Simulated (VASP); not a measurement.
# Electron bands of FeSb by spin

FeSb in the hexagonal space group P6₃/mmc; a = 4.236 Å and c = 5.403 Å. A PBEsol+U calculation by VASP (7 × 7 × 5 k-points). The cell of 4 atoms carries a moment of 6.32 μB. Zero is the Fermi level, the same for both spins.

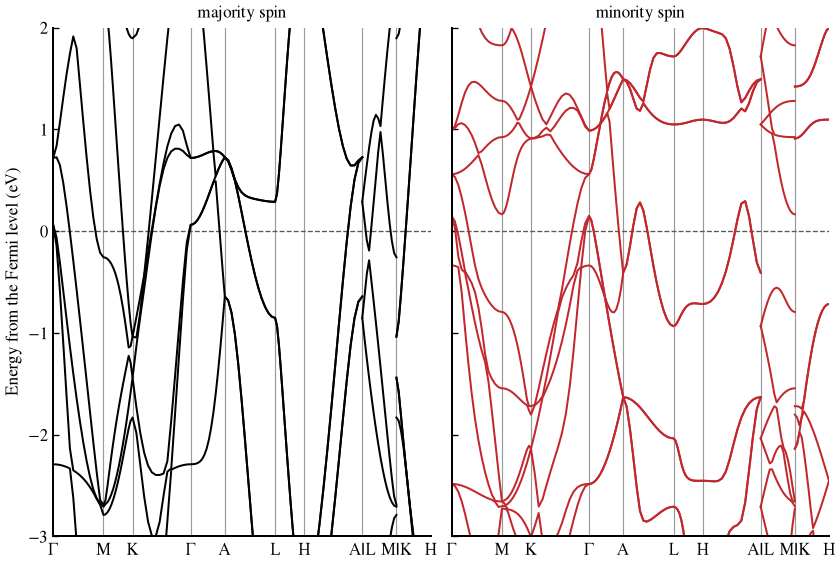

Five majority bands cross the Fermi level. Three minority bands cross the Fermi level. The bands are those of this one magnetic state; whether another order of the moments lies lower isn't tested here. No spin–orbit coupling is included, which for Sb changes the bands noticeably.

The run (VASP, SCF and bands, PBEsol+U, spin-polarised, FeSb, 4 atoms, k-mesh 7×7×5, cutoff 400 eV) took 5.3 min on 4 MPI ranks of AMD EPYC 7R43 (Zen 3), shared host.
